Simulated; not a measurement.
# KCl (Sylvite): what the settings do to the optical spectrum, part 2 of 2

Aim: to see which settings the spectrum of KCl (Sylvite) depends on, and what each costs.

DFT, PBE, plane-wave PAW, default files, scalar-relativistic, independent-particle optical response without local fields.

So far. Step 4 (Hybrid HSE06): Against “base functional on a coarse mesh, 6×6×6”: ε∞ goes from 2.51 to 2.25 and the least direct gap goes from 5.19 to 6.50 eV, at 115 times that run's time. Step 5 (Functional LDA): ε∞ goes from 2.57 to 2.68, the least direct gap goes from 5.19 to 4.74 eV, the onset goes from 5.19 to 4.74 eV and the main peak goes from 10.2 to 9.95 eV, at about the same cost.

In doubt: masses and optical values from hybrid runs of this build are listed as unsure, which bears on optical spectra.

## Step 6: Functional r2SCAN (continued)

Level of this step: DFT, r2SCAN, plane-wave PAW, default files, scalar-relativistic, independent-particle optical response without local fields.

The Im ε has structure finer than the step of the table below, so its rows give means over 1 eV, whole bins alone (the curve runs from 0 to 20 eV). Peaks (eV: height): base run 8.0: 4.44, 10.2: 4.75, 15.8: 2.41, 18.8: 1.37; functional r2SCAN 8.6: 4.15, 11.0: 4.65, 14.3: 1.19, 16.7: 2.29, 19.7: 1.24.

The runs together. The Im ε by photon energy; means over each step:

```
photon energy (eV)  base run  functional r2SCAN
                 4         0                  0
                 5    0.0858                  0
                 6     0.606              0.231
                 7      1.79              0.820
                 8      3.46               2.73
                 9      1.79               2.65
                10      3.38               1.29
                11      2.81               3.59
                12     0.873               2.37
                13     0.942              0.790
                14     0.748              0.975
                15     0.987              0.636
                16      1.69               1.25
                17     0.646               1.44
                18     0.852              0.668
                19      1.10              0.879
```

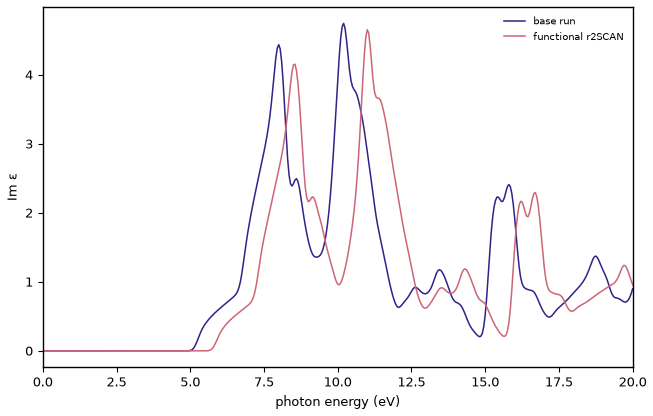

Im ε against photon energy.

ε∞ goes from 2.57 to 2.43, the least direct gap goes from 5.19 to 5.83 eV, the onset goes from 5.19 to 5.83 eV and the main peak goes from 10.2 to 11.0 eV, at 1.8 times the base run's time.

## Step 7: Static response with local fields, r2SCAN

Perturbation theory gives the static response with local fields and the functional's kernel, and it needs no empty bands.

This step: DFT, r2SCAN, plane-wave PAW, default files, scalar-relativistic, static field response by perturbation theory with local fields.

File input.yaml:

```yaml
crystal:
  lattice:
    - [0.0, 3.14647, 3.14647]
    - [3.14647, 0.0, 3.14647]
    - [3.14647, 3.14647, 0.0]
  atoms:
    - { symbol: K, position: [0.0, 0.0, 0.0] }
    - { symbol: Cl, position: [0.5, 0.5, 0.5] }
kpoints:
  mp_grid: { grid: [6, 6, 6] }
scf:
  occupations: { method: fixed }
hamiltonian:
  xc: r2scan
  pseudopotentials: { kind: paw }
dielectric: {}
```

Command:

```bash
dft run input.yaml --threads 4 --pin off --max-ram 8192MiB --backend cpu --events-out ev --progress --plain --runs-dir out
```

Numbers of over 12 decimals in the logs are rounded to 6 here.

Log:

```text
[...]
Crystal: 2 atoms, lattice volume = 62.302 Å³
Basis set: ecut = 500 eV, 1591 PW (Γ), exchange–correlation on 144×144×144 points (64 copies of the dense FFT grid, shifted against one another)
Bands: 12, of which v1, the nominal top of the filled ones, is band 8 counted from 1 (7 counted from 0)
[...]
k-points: 30 of 216 (irreducible under 8 space group operations, time reversal used)
[...]
SCF 1 converged in 7 iterations: F = -2630.473115 eV  dr2 = 3.27e-11
[...]
DFPT response loops at Γ: preconditioner auto → none (the input reference at scf.mixing.eps_inf says where Resta's filter doesn't serve); β = 0.50; Broyden in place of MSR1
SCF converged after 7 iterations
Free energy (F): -2630.473115 eV
[...]
Fermi energy:    0.434036 eV
[...]
ε∞ (high-frequency dielectric tensor):
[...]
```

Run time: 3 s. Hardware: 4 threads of Intel Xeon Platinum 8559C (Emerald Rapids), shared host; peak memory 1.1 GiB; 11 s of CPU time.

This step gave:

* electronic dielectric constant ε∞, mean over x, y and z (by symmetry where fewer were run): 2.248

ε∞ with local fields:

```
2.25 0.00 0.00
0.00 2.25 0.00
0.00 0.00 2.25
```

Diagonal elements. Born, by row:

```
atom  Z*xx (e)  Z*yy (e)  Z*zz (e)
  K1     1.108     1.108     1.108
 Cl2    -1.108    -1.108    -1.108
```

The ε∞ with local fields is isotropic, 2.25.

## Step 8: The ladder

Missteps, static runs and runs along another axis are left out of this table.

Times are for 4 threads of Intel Xeon Platinum 8559C (Emerald Rapids), shared host. The runs compared:

```
no.                                                        run  electronic dielectric constant ε∞, mean over x, y and z (by symmetry where fewer were run)  least direct gap on the mesh (eV)    time  memory (GiB)
  1                                                   spectrum                                                                                       2.568                              5.189   2.9 s          0.78
  2  base functional on a coarse mesh, 6×6×6 (k not converged)                                                                                       2.513                              5.189  0.78 s          0.50
  3                             hybrid HSE06 (k not converged)                                                                                       2.247                              6.499    90 s           1.2
  4                                             functional LDA                                                                                       2.685                              4.743   2.8 s          0.77
  5                                          functional r2SCAN                                                                                       2.431                              5.826   5.1 s          0.95
```

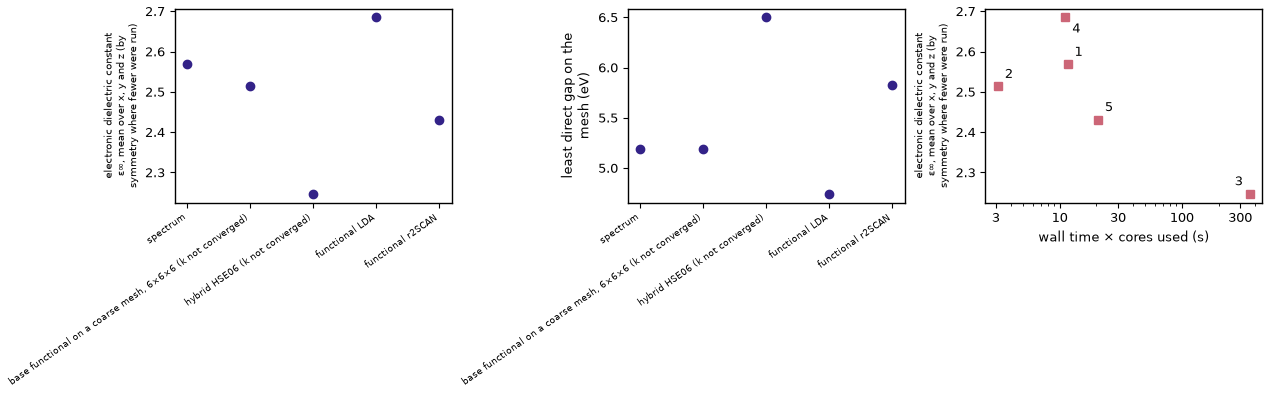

The series as plots; the last panel sets the first result against cost, with the runs numbered as in the table.

## Step 9: What came out

```json
{
 "electronic dielectric constant ε∞, mean over x, y and z (by symmetry where fewer were run) (independent particles)": "2.57",
 "absorption onset, first axis (α over 10⁴ cm⁻¹, or the direct gap if that lies higher)": "5.19 eV",
 "main peak of Im epsilon, first axis": "10.2 eV",
 "centre of weight of the strongest loss peak in the window, first axis": "12.0 eV",
 "electronic dielectric constant ε∞, mean over x, y and z (by symmetry where fewer were run) (static response with local fields, r2SCAN)": "2.25"
}
```

What this shows: ε∞ moves most in “hybrid HSE06, against base functional on a coarse mesh, 6×6×6” (-11 %), “functional r2SCAN” (-5 %) and “functional LDA” (+5 %). Absorption passes 10⁴ cm⁻¹ from the direct gap on, 5.19 eV, in the ultraviolet, so the visible is passed. Across the runs of step 8 the electronic dielectric constant ε∞, mean over x, y and z (by symmetry where fewer were run) runs from 2.25 (hybrid HSE06 (k not converged)) to 2.68 (functional LDA), while the wall time spans a factor of 115. In the base spectrum excitons and phonon-assisted transitions are missing, and so are local fields; PBE gaps are as a rule too small, which pulls the onset down and ε∞ up. In the base run ε includes the program's bounded estimate of what the bands above those summed add.

[Logs are printed without paths, hosts, clocks, repeated set-up lines and the standing remarks that a program may print on its own settings, such as how far it seeks lower states.]

[Hosts, paths, dates, database ids (printed as entryN), source tags and the programs' standing remarks are cut or masked in the printed files.]
